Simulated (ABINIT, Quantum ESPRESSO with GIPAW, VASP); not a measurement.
# Do plane-wave codes agree on the shieldings of CaF2 (Fluorite)?

The same structure and functional (PBE) go through three programs with their own PAW files. All values are calculated, scalar-relativistic and without spin-orbit coupling, include the cores, and leave out the macroscopic shape term.

Space group Fm-3m (No. 225); atoms are numbered in the order of the file.

```xyz
3
Lattice="0.0000 2.7310 2.7310 2.7310 0.0000 2.7310 2.7310 2.7310 0.0000" Properties=species:S:1:pos:R:3 pbc="T T T"
Ca    0.0000    0.0000    0.0000
F     4.0965    4.0965    4.0965
F     1.3655    1.3655    1.3655
```

- VASP 6.6.1: LCHIMAG, datasets Ca_sv and F (PBE 64), 560 eV, mesh 6×6×6
- gipaw.x (a patched development version of Quantum ESPRESSO): pslibrary recipes Ca spn and F n, 55 Ry, mesh 7×7×7
- ABINIT 10.8.3: converse method at zora 0, JTH 2.0 datasets, 22 Ha, mesh 4×4×4, four shifts

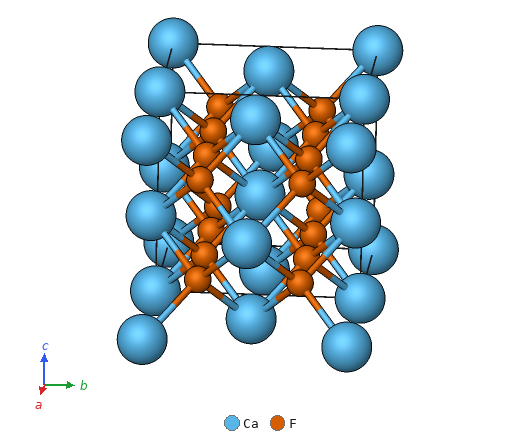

The structure (calcium blue, fluorine orange). 2×1×1 conventional cells are drawn. Some periodic images of atoms are drawn too.

Q: What shieldings come out, and where do the programs part?

| site | like atoms | σ VASP (ppm) | σ gipaw.x (ppm) | σ ABINIT (ppm) | its Chern vector |
| --- | --- | --- | --- | --- | --- |
| Ca1 | 1 | 1126.1 | 1137.1 | 1133.9 | 1.3e-08 |
| F2 | 2 | 210.3 | 212.3 | 211.2 | 1.2e-08 |

VASP and gipaw.x, which both use linear response, differ by -11.0 ppm on Ca1 and by -2.0 ppm on F2, the extremes here. Their PAW files differ in radii and partial waves, and each program takes off its own shape term; no run here tells those causes apart. ABINIT's converse values lie +7.8 ppm (Ca1) and +0.9 ppm (F2) from VASP's. VASP's shape term for a sphere would add 8.1 ppm to every site.

Wall times in the study that this comes from, which may hold more runs than are used here (PBE, CaF2, 3 atoms), on shared hosts:

| program | run | k-mesh | cutoff | hardware | runs | wall time |
| --- | --- | --- | --- | --- | --- | --- |
| Quantum ESPRESSO's pw.x | SCF | 7×7×7 | 55 Ry | 4 MPI ranks of Arm Neoverse N1 | 1 | 16 s |
| Quantum ESPRESSO's gipaw.x | NMR shieldings | 7×7×7 | 55 Ry | 4 MPI ranks of Arm Neoverse N1 | 1 | 1.8 min |

Each time is that of one step. Some steps read the files of earlier runs, which need not all be listed here.

[Logs are printed without paths, hosts, clocks, repeated set-up lines and the standing remarks that a program may print on its own settings, such as how far it seeks lower states.]

[Hosts, paths, dates, database ids (printed as entryN), source tags and the programs' standing remarks are cut or masked in the printed files.]

[This study's Quantum ESPRESSO runs used a patched development version (8.0dev).]
